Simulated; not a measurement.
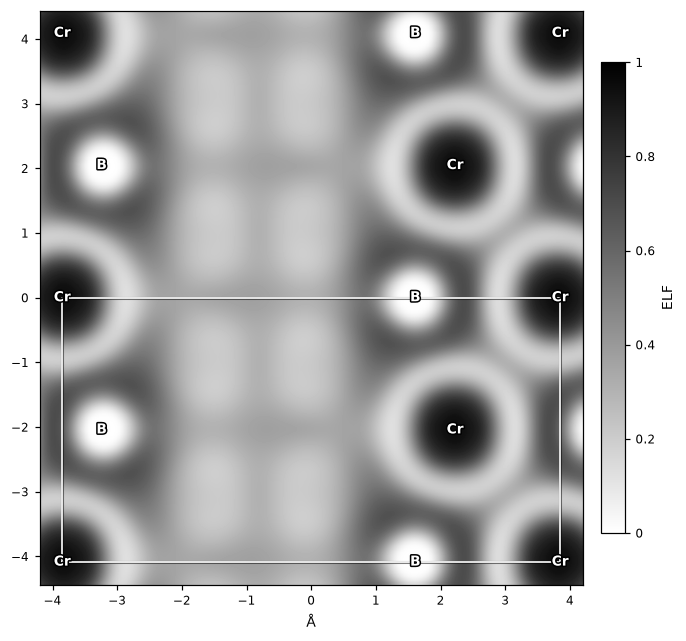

*CrB. Electron localisation function on the (101) plane of the conventional cell.*

Space group Cmcm; computed pressure about −3 GPa in this cell; the program warned that a starting moment wasn't kept; spin-polarised, but the moments vanished.

All numbers below come from Kohn-Sham DFT of a periodic cell, LDA, built-in PAW.

```yaml
crystal:
  lattice:
    - [2.90839, 0.00000, 0.00000]
    - [0.00000, 7.69759, 0.00000]
    - [0.00000, 0.00000, 2.87215]
  atoms:
    - { symbol: Cr, position: [0.00000, 0.85550, 0.75000] }
    - { symbol: Cr, position: [0.50000, 0.35550, 0.75000] }
    - { symbol: Cr, position: [0.00000, 0.14450, 0.25000] }
    - { symbol: Cr, position: [0.50000, 0.64450, 0.25000] }
    - { symbol: B, position: [0.00000, 0.56500, 0.75000] }
    - { symbol: B, position: [0.50000, 0.06500, 0.75000] }
    - { symbol: B, position: [0.00000, 0.43500, 0.25000] }
    - { symbol: B, position: [0.50000, 0.93500, 0.25000] }
```

> Describe what can be read from this map.

The plane passes through Cr and B nuclei. Cr–B (2.13 Å): the ELF peaks at about 0.60 in the valence shell of B, 0.7 Å from its nucleus, and is about 0.30 at the midpoint. Cr–B (2.24 Å): the ELF peaks at about 0.70 in the valence shell of B, 0.8 Å from its nucleus, and is about 0.30 at the midpoint. The features right at Cr lie inside the PAW spheres, where the map follows smoothed inner orbitals and isn't to be read closely.

Time and hardware: the LDA single point behind this (4 atoms in its input) took 21 s (wall time) on 2 threads of AMD EPYC 7R43 (Zen 3), with a peak memory of 0.52 GiB. The command was `dft run input.yaml --threads 2 --pin off --max-ram 5632MiB --backend cpu --events-out ev --progress --plain --runs-dir out`. The host was shared, so the time is rough. The program was a development build.
